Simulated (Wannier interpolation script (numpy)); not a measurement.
# Where the Berry curvature of Fe₄N sits

Fe₄N in the cubic space group Pm3̄m, with a = 3.674 Å. The curvature comes from a PBE run with spin–orbit coupling in Quantum ESPRESSO, interpolated by Wannier functions on 4 × 4 × 4 k-points. The map shows the x component of the Berry curvature of the filled states on the plane through Γ at right angles to y, over one repeat of the reciprocal lattice. x, y and z run along the cube edges. The majority spins point along [1 1 0]; turning them round would reverse the colours.

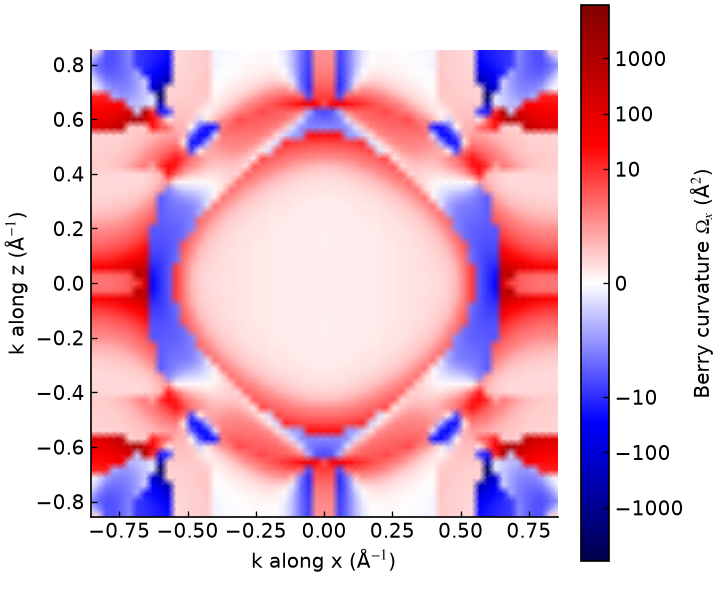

The curvature is very uneven: 0.2 % of the points hold half of its total size. Sampled on 61 × 61 points, the values run from −9270 to 1802 Å², and the colour scale is logarithmic away from zero. The points lie 0.029 Å⁻¹ apart; finer structure doesn't show, so thin lines can break up into dashes, and the extremes depend on the spacing. Large values arise where a filled and an empty band nearly touch. Sums over the zone, such as the Hall conductivity, therefore need dense meshes.

Values given without a source come from calculations.

Measured cost of this study's runs, whether or not they are used above (PBE, spin-orbit, Fe4N, 5 atoms, cutoff 1047.6 eV), on shared hosts:

| program | run | k-mesh | hardware | wall time |
| --- | --- | --- | --- | --- |
| Quantum ESPRESSO's pw.x | SCF | 6×6×6 | 4 MPI ranks of Arm Neoverse V1 | 6.4 min |
| Quantum ESPRESSO's pw.x | states at fixed density | 4×4×4 | 4 MPI ranks of Arm Neoverse V1 | 9.8 min |
| Wannier interpolation script | sums over meshes up to 48×48×48 | 4×4×4 | 4 threads of Arm Neoverse V1 | 4.5 min |

Each time is that of one step. Some steps read the files of earlier runs, which need not all be listed here.
